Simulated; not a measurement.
**CH₅ClGeS: single points with varied inputs**

How do the results and run time of CH₅ClGeS respond when the settings are drawn wide?

Method: the settings change from run to run; program: unnamed code, Gaussian basis.

### 1 The geometry

The structure was relaxed beforehand with PBE0-D4 in a triple-zeta def2 set.

9 atoms, charge 0, spin multiplicity 1.

Atoms are counted from 1 here; the program's logs count them from 0.

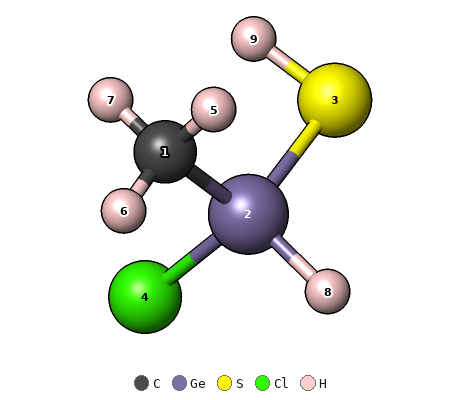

The geometry (carbon dark grey, germanium purple, sulfur yellow, chlorine green, hydrogen pink); atoms are numbered from 1 in the order of the file.

### 2 B97M-V/aug-cc-pVTZ

Set apart from the defaults: atoms shaken by 0.08 Å, a point charge of 0.50 e beside it, high accuracy.

Contents of in.yaml:

```yaml
crystal:
  periodic: [false, false, false]
  atoms:
    - {symbol: C, position_ang: [-0.608532, 0.883439, -0.501050]}
    - {symbol: Ge, position_ang: [-0.068210, -0.792738, 0.375878]}
    - {symbol: S, position_ang: [1.831824, -0.389563, 1.386579]}
    - {symbol: Cl, position_ang: [0.041187, -2.199333, -1.052383]}
    - {symbol: H, position_ang: [-0.735823, 1.685384, 0.104940]}
    - {symbol: H, position_ang: [-1.544913, 0.634686, -1.082404]}
    - {symbol: H, position_ang: [0.323408, 1.269243, -1.262425]}
    - {symbol: H, position_ang: [-1.045849, -1.227734, 1.320701]}
    - {symbol: H, position_ang: [2.459686, 0.207654, 0.570521]}
basis:
  gaussian: {orbitals: aug-cc-pVTZ, point_charges: [{charge: 0.50, position_ang: [7.422, 0.428, 0.717]}]}
hamiltonian: {xc: {name: B97M-V}}
accuracy: high
output: {forces: true}
```

Run with:

```
$ dft run in.yaml --threads 2 --pin off --events-out ev --progress --plain --max-ram 22528MiB --backend cuda --devices 0, --max-vram 18GiB
```

Log, cut to the lines that bear on the results:

```text
Functional definition: B97M-V
  name "B97M-V"
  cite "Mardirossian & Head-Gordon, J. Chem. Phys. 142, 074111 (2015) doi:10.1063/1.4907719"
  cite "Becke, J. Chem. Phys. 107, 8554 (1997) doi:10.1063/1.475007"
  cite "Vydrov & Van Voorhis, J. Chem. Phys. 133, 244103 (2010) doi:10.1063/1.3521275"
  # Of w^i u^j: cxij and so on, Table III.
[...]
  gx(w, u) = cx00 + cx01*u + cx02*u^2 + (cx10 + cx11*u)*w
  gss(w, u) = css00 + css02*u^2 + css10*w + (css32*w^3 + css42*w^4)*u^2
  gos(w, u) = cos00 + cos01*u + cos03*u^3 + cos10*w + cos32*w^3*u^2
[...]
      + integral(e_c_pw_mod_opposite_spin*gos(b97_w_opposite, b97_u_opposite)) + vv10(b, c)
4773 factors; integrals over basis functions are off by at most 4.3e-9 eV
[...]
mean field -80981.92190937 eV, -2976.0307386511 hartree, gradient 4.6e-8 eV, S^2 0.000000; 0 other end points of the search recorded, 0 dependent functions left out
[...]
reference -80981.92191968 eV, -2976.0307390299 hartree; 38, 38 occupied and 282, 282 virtual orbitals, 4773 factors
Total energy: -80981.92191968 eV, -2976.0307390299 hartree
Atom 0 at    -0.608532     0.883439    -0.501050 Å, force     2.096594    -1.856492    -4.271196 eV/Å
Atom 1 at    -0.068210    -0.792738     0.375878 Å, force     0.612210     3.811859     0.047252 eV/Å
Atom 2 at     1.831824    -0.389563     1.386579 Å, force    -2.375637    -3.253912     5.048526 eV/Å
Atom 3 at     0.041187    -2.199333    -1.052383 Å, force     0.323880    -2.340093    -2.320902 eV/Å
Atom 4 at    -0.735823     1.685384     0.104940 Å, force    -0.636908     2.090282     2.019398 eV/Å
Atom 5 at    -1.544913     0.634686    -1.082404 Å, force     1.235077     0.644513     0.423430 eV/Å
Atom 6 at     0.323408     1.269243    -1.262425 Å, force    -2.775189    -1.380807     1.826266 eV/Å
Atom 7 at    -1.045849    -1.227734     1.320701 Å, force    -1.214370    -0.692837     1.659653 eV/Å
Atom 8 at     2.459686     0.207654     0.570521 Å, force     2.734780     2.988362    -4.440463 eV/Å
Dipole moment:    -0.298265     0.255062    -0.083466 e Å
```

Wall time 14 s (1 × H100 (card shared with other runs) with 2 threads of AMD EPYC 7R13, shared host); peak host memory 1.6 GiB.

Largest force 6.459 eV/Å, dipole 1.93 D.

### 3 SVWN5/def2-SVP

Contents of in.yaml:

```yaml
crystal:
  periodic: [false, false, false]
  atoms:
    - {symbol: C, position_ang: [-0.669860, 0.875547, -0.557620]}
    - {symbol: Ge, position_ang: [-0.115167, -0.709043, 0.410344]}
    - {symbol: S, position_ang: [1.778603, -0.399068, 1.510726]}
    - {symbol: Cl, position_ang: [0.133964, -2.275678, -1.063211]}
    - {symbol: H, position_ang: [-0.820286, 1.699329, 0.140973]}
    - {symbol: H, position_ang: [-1.598956, 0.670965, -1.090544]}
    - {symbol: H, position_ang: [0.100045, 1.149359, -1.279203]}
    - {symbol: H, position_ang: [-1.118727, -1.232603, 1.445108]}
    - {symbol: H, position_ang: [2.398984, 0.174890, 0.466326]}
basis:
  gaussian: {orbitals: def2-SVP}
hamiltonian: {xc: {name: SVWN5}}
output: {forces: true}
```

Run with:

```
$ dft run in.yaml --threads 2 --pin off --events-out ev --progress --plain --max-ram 22528MiB --backend cpu
```

Log, cut to the lines that bear on the results:

```text
Functional definition: SVWN5
  name "SVWN5"
  cite "Dirac, Proc. Camb. Phil. Soc. 26, 376 (1930) doi:10.1017/S0305004100016108"
  cite "Slater, Phys. Rev. 81, 385 (1951) doi:10.1103/PhysRev.81.385"
  cite "Vosko, Wilk & Nusair, Can. J. Phys. 58, 1200 (1980) doi:10.1139/p80-159"
[...]
1199 factors; their error is unknown
[...]
mean field -80807.64065817 eV, -2969.6260208018 hartree, gradient 3.0e-5 eV, S^2 0.000000; 0 other end points of the search recorded, 0 dependent functions left out
[...]
reference -80807.64068886 eV, -2969.6260219294 hartree; 38, 38 occupied and 69, 69 virtual orbitals, 1199 factors
Total energy: -80807.64068886 eV, -2969.6260219294 hartree
Atom 0 at    -0.669860     0.875547    -0.557620 Å, force     0.227663    -0.631126     0.427522 eV/Å
Atom 1 at    -0.115167    -0.709043     0.410344 Å, force     0.122809     0.164925    -0.237520 eV/Å
Atom 2 at     1.778603    -0.399068     1.510726 Å, force    -0.341752    -0.243448     0.436823 eV/Å
Atom 3 at     0.133964    -2.275678    -1.063211 Å, force    -0.009243     0.044207     0.016059 eV/Å
Atom 4 at    -0.820286     1.699329     0.140973 Å, force    -0.078288     0.459781     0.420697 eV/Å
Atom 5 at    -1.598956     0.670965    -1.090544 Å, force    -0.531335    -0.144908    -0.305990 eV/Å
Atom 6 at     0.100045     1.149359    -1.279203 Å, force     0.458249     0.133779    -0.418085 eV/Å
Atom 7 at    -1.118727    -1.232603     1.445108 Å, force    -0.070517    -0.019311     0.115681 eV/Å
Atom 8 at     2.398984     0.174890     0.466326 Å, force     0.222414     0.236100    -0.455187 eV/Å
Dipole moment:    -0.152170     0.478444    -0.072319 e Å
```

Wall time 1 s (2 threads of AMD EPYC 7R13, shared host).

Largest force 0.796 eV/Å, dipole 2.44 D.

### 4 wB97/def2-mTZVPP

Edit in.yaml of step 3 so:

```diff
@@ -13,4 +13,4 @@
 basis:
-  gaussian: {orbitals: def2-SVP}
-hamiltonian: {xc: {name: SVWN5}}
+  gaussian: {orbitals: def2-mTZVPP}
+hamiltonian: {xc: {name: wB97}}
 output: {forces: true}
```

Launched as before.

Log, cut to the lines that bear on the results:

```text
Functional definition: wB97
  name "wB97"
  cite "Chai & Head-Gordon, J. Chem. Phys. 128, 084106 (2008) doi:10.1063/1.2834918"
  cite "Becke, J. Chem. Phys. 107, 8554 (1997) doi:10.1063/1.475007"
[...]
  # The coefficients of nought are those of the uniform gas.
[...]
      + integral(e_c_pw_opposite_spin*poly(b97_u_opposite, 1, cos1, cos2, cos3, cos4))
1327 factors; their error is unknown
441 factors; integrals over basis functions are off by at most 1.9e-5 eV
[...]
mean field -81001.67463227 eV, -2976.7566378288 hartree, gradient 3.2e-5 eV, S^2 0.000000; 0 other end points of the search recorded, 0 dependent functions left out
[...]
reference -81001.67462297 eV, -2976.7566374872 hartree; 38, 38 occupied and 96, 96 virtual orbitals, 1327 factors
Total energy: -81001.67462297 eV, -2976.7566374872 hartree
Atom 0 at    -0.669860     0.875547    -0.557620 Å, force     0.078406    -0.193277     0.119652 eV/Å
Atom 1 at    -0.115167    -0.709043     0.410344 Å, force    -0.076419    -0.014173     0.197540 eV/Å
Atom 2 at     1.778603    -0.399068     1.510726 Å, force    -0.090894     0.030617    -0.200323 eV/Å
Atom 3 at     0.133964    -2.275678    -1.063211 Å, force     0.009543     0.022486     0.016678 eV/Å
Atom 4 at    -0.820286     1.699329     0.140973 Å, force    -0.013202     0.066212     0.012317 eV/Å
Atom 5 at    -1.598956     0.670965    -1.090544 Å, force    -0.045249     0.019368    -0.042897 eV/Å
Atom 6 at     0.100045     1.149359    -1.279203 Å, force     0.023284     0.047463    -0.057565 eV/Å
Atom 7 at    -1.118727    -1.232603     1.445108 Å, force     0.107350     0.050844    -0.132698 eV/Å
Atom 8 at     2.398984     0.174890     0.466326 Å, force     0.007182    -0.029540     0.087296 eV/Å
Dipole moment:    -0.205289     0.498366    -0.008311 e Å
```

It took 5.5 s on 2 threads of AMD EPYC 7R13, shared host.

Largest force 0.240 eV/Å, dipole 2.59 D.

### 5 B97M-V/def2-TZVPD

This run has a point charge of 2.00 e beside it.

Edit in.yaml of step 4 so:

```diff
@@ -13,4 +13,3 @@
 basis:
-  gaussian: {orbitals: def2-mTZVPP}
-hamiltonian: {xc: {name: wB97}}
-output: {forces: true}
+  gaussian: {orbitals: def2-TZVPD, point_charges: [{charge: 2.00, position_ang: [7.041, -0.783, -0.660]}]}
+hamiltonian: {xc: {name: B97M-V}}
```

Launched as before.

Log, cut to the lines that bear on the results:

```text
Functional definition: B97M-V
  name "B97M-V"
  cite "Mardirossian & Head-Gordon, J. Chem. Phys. 142, 074111 (2015) doi:10.1063/1.4907719"
  cite "Becke, J. Chem. Phys. 107, 8554 (1997) doi:10.1063/1.475007"
  cite "Vydrov & Van Voorhis, J. Chem. Phys. 133, 244103 (2010) doi:10.1063/1.3521275"
  # Of w^i u^j: cxij and so on, Table III.
[...]
  gx(w, u) = cx00 + cx01*u + cx02*u^2 + (cx10 + cx11*u)*w
  gss(w, u) = css00 + css02*u^2 + css10*w + (css32*w^3 + css42*w^4)*u^2
  gos(w, u) = cos00 + cos01*u + cos03*u^3 + cos10*w + cos32*w^3*u^2
[...]
      + integral(e_c_pw_mod_opposite_spin*gos(b97_w_opposite, b97_u_opposite)) + vv10(b, c)
1375 factors; their error is unknown
[...]
mean field -80982.08416518 eV, -2976.0367014423 hartree, gradient 2.5e-5 eV, S^2 0.000000; 0 other end points of the search recorded, 0 dependent functions left out
reference -80982.08426951 eV, -2976.0367052764 hartree; 38, 38 occupied and 190, 190 virtual orbitals, 1375 factors
Total energy: -80982.08426951 eV, -2976.0367052764 hartree
```

Wall time 13 s (2 threads of AMD EPYC 7R13, shared host); peak memory 0.48 GiB.

### 6 r2SCAN/def2-mTZVP

Options: D3(BJ) dispersion.

Edit in.yaml of step 5 so:

```diff
@@ -13,3 +13,4 @@
 basis:
-  gaussian: {orbitals: def2-TZVPD, point_charges: [{charge: 2.00, position_ang: [7.041, -0.783, -0.660]}]}
-hamiltonian: {xc: {name: B97M-V}}
+  gaussian: {orbitals: def2-mTZVP}
+hamiltonian: {xc: {name: r2SCAN}, dispersion: d3bj}
+output: {forces: true}
```

Same command.

Log, cut to the lines that bear on the results:

```text
Warning: the engine holds no damping parameters fitted to this dispersion correction and functional, so the run takes those fitted to r2scan beside the three-body term, which d3bj leaves out (hamiltonian.dispersion, under Limitations)
Functional definition: r2SCAN
  name "r2SCAN"
  cite "Furness, Kaplan, Ning, Perdew & Sun, J. Phys. Chem. Lett. 11, 8208 (2020) doi:10.1021/acs.jpclett.0c02405"
  cite "Furness, Kaplan, Ning, Perdew & Sun, J. Phys. Chem. Lett. 11, 9248 (2020) doi:10.1021/acs.jpclett.0c03077"
  parent r2scan
[...]
1202 factors; their error is unknown
[...]
mean field -80995.11014750 eV, -2976.5153974632 hartree, gradient 3.9e-5 eV, S^2 0.000000; 0 other end points of the search recorded, 0 dependent functions left out
[...]
reference -80995.11015880 eV, -2976.5153978785 hartree; 38, 38 occupied and 76, 76 virtual orbitals, 1202 factors
Total energy: -80995.17730280 eV, -2976.5178653748 hartree
Atom 0 at    -0.669860     0.875547    -0.557620 Å, force     0.016480    -0.044682     0.030950 eV/Å
Atom 1 at    -0.115167    -0.709043     0.410344 Å, force    -0.121329     0.035506     0.164549 eV/Å
Atom 2 at     1.778603    -0.399068     1.510726 Å, force    -0.055639    -0.097489     0.306117 eV/Å
Atom 3 at     0.133964    -2.275678    -1.063211 Å, force     0.014034    -0.159457    -0.166892 eV/Å
Atom 4 at    -0.820286     1.699329     0.140973 Å, force    -0.012873     0.043433    -0.023243 eV/Å
Atom 5 at    -1.598956     0.670965    -1.090544 Å, force    -0.013460     0.041440    -0.031581 eV/Å
Atom 6 at     0.100045     1.149359    -1.279203 Å, force    -0.015535     0.047264    -0.038014 eV/Å
Atom 7 at    -1.118727    -1.232603     1.445108 Å, force     0.017555     0.001468    -0.003378 eV/Å
Atom 8 at     2.398984     0.174890     0.466326 Å, force     0.170768     0.132517    -0.238507 eV/Å
Dipole moment:    -0.195845     0.523596    -0.047545 e Å
```

It took 3 s on 2 threads of AMD EPYC 7R13, shared host.

Largest force 0.326 eV/Å, dipole 2.69 D.

[end of part 1 of 2]
